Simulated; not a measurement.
**CH₅AlMg: single-point calculation**

System: CH₅AlMg.
Method: RKS wB97M-V/def2-TZVPP.

The geometry comes from this level: PBE0-D4/def2-TZVP.

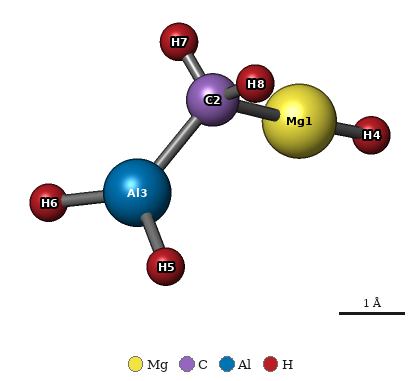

*The structure (ball-and-stick view, seen at a tilt; atoms are numbered from 1 in the order of the input). Sticks mark near contacts.*

Bond lengths as drawn: Al–C 1.91 Å, Al–H 1.59 Å, C–H 1.10 Å, C–Mg 2.09 Å and H–Mg 1.70 Å.

Key numbers

| quantity | value |
| --- | --- |
| outcome | converged |
| total energy | −13157.8865 eV |
| SCF solution under orbital rotations | stable |
| hardware | 2 threads of Arm Neoverse V2, 23 GiB of memory available, shared host |
| wall time | 7.5 s (CPU time 14 s) |
| peak memory | 0.47 GiB |

Input file
```yaml
crystal:
  periodic: [false, false, false]
  atoms:
    - {symbol: Mg, position_ang: [-1.480936, -0.299782, -1.121892]}
    - {symbol: C, position_ang: [0.288621, -0.558662, -0.045882]}
    - {symbol: Al, position_ang: [0.858006, 0.942891, 0.979699]}
    - {symbol: H, position_ang: [-2.920579, -0.138271, -2.018324]}
    - {symbol: H, position_ang: [0.320721, 1.159123, 2.465196]}
    - {symbol: H, position_ang: [1.760569, 2.079080, 0.318951]}
    - {symbol: H, position_ang: [1.003327, -0.839713, -0.830470]}
    - {symbol: H, position_ang: [0.064241, -1.439775, 0.569479]}
basis:
  gaussian: {orbitals: def2-TZVPP}
hamiltonian: {xc: {name: wB97M-V}}
```

Run as:
```bash
dft run in.yaml --threads 2 --pin off --events-out ev --progress --plain --max-ram 4352MiB
```

Log
```
Functional definition: wB97M-V
  name "wB97M-V"
  cite "Mardirossian & Head-Gordon, J. Chem. Phys. 144, 214110 (2016) doi:10.1063/1.4952647"
  cite "Becke, J. Chem. Phys. 107, 8554 (1997) doi:10.1063/1.475007"
  cite "Vydrov & Van Voorhis, J. Chem. Phys. 133, 244103 (2010) doi:10.1063/1.3521275"
  # Of w^i u^j: cxij and so on, Table III.
  parameter omega = 0.3/bohr
  parameter cx = 0.15
  parameter cx01 = 1.007
  parameter cx10 = 0.259
  parameter css00 = 0.443
  parameter css04 = -1.437
  parameter css10 = -4.535
  parameter css20 = -3.390
  parameter css43 = 4.278
  parameter cos00 = 1.000
  parameter cos10 = 1.358
  parameter cos20 = 2.924
  parameter cos21 = -8.812
  parameter cos60 = -1.390
  parameter cos61 = 9.142
  parameter b = 6.0
  parameter c = 0.01
  gx(w, u) = 1 - cx + cx01*u + cx10*w
  gss(w, u) = css00 + css04*u^4 + css10*w + css20*w^2 + css43*w^4*u^3
  gos(w, u) = cos00 + cos10*w + (cos20 + cos21*u)*w^2 + (cos60 + cos61*u)*w^6
  exchange = spin_sum(e_x_unif_sr(omega)*gx(b97_w, b97_u_x)) + cx*exact_x_sr(omega) + exact_x_lr(omega)
  correlation = spin_sum(e_c_pw_mod_same_spin*gss(b97_w, b97_u_same))
      + integral(e_c_pw_mod_opposite_spin*gos(b97_w_opposite, b97_u_opposite)) + vv10(b, c)
1035 factors; their error is unknown
282 factors; integrals over basis functions are off by at most 2.7e-5 eV
mean field evaluation 1: about -13152.4174 eV, gradient 4.8e1 eV
mean field evaluation 2: about -13152.6245 eV, gradient 4.4e1 eV
mean field evaluation 4: about -13157.8686 eV, gradient 5.4e-1 eV
mean field evaluation 8: about -13157.8863 eV, gradient 2.4e-1 eV
mean field -13157.88642184 eV, -483.5434072670 hartree, gradient 7.1e-5 eV, S^2 0.000000; 0 other end points of the search recorded, 0 dependent functions left out
reference -13157.88649181 eV, -483.5434098383 hartree; 18, 18 occupied and 157, 157 virtual orbitals, 1035 factors
Total energy: -13157.88649181 eV, -483.5434098383 hartree
```
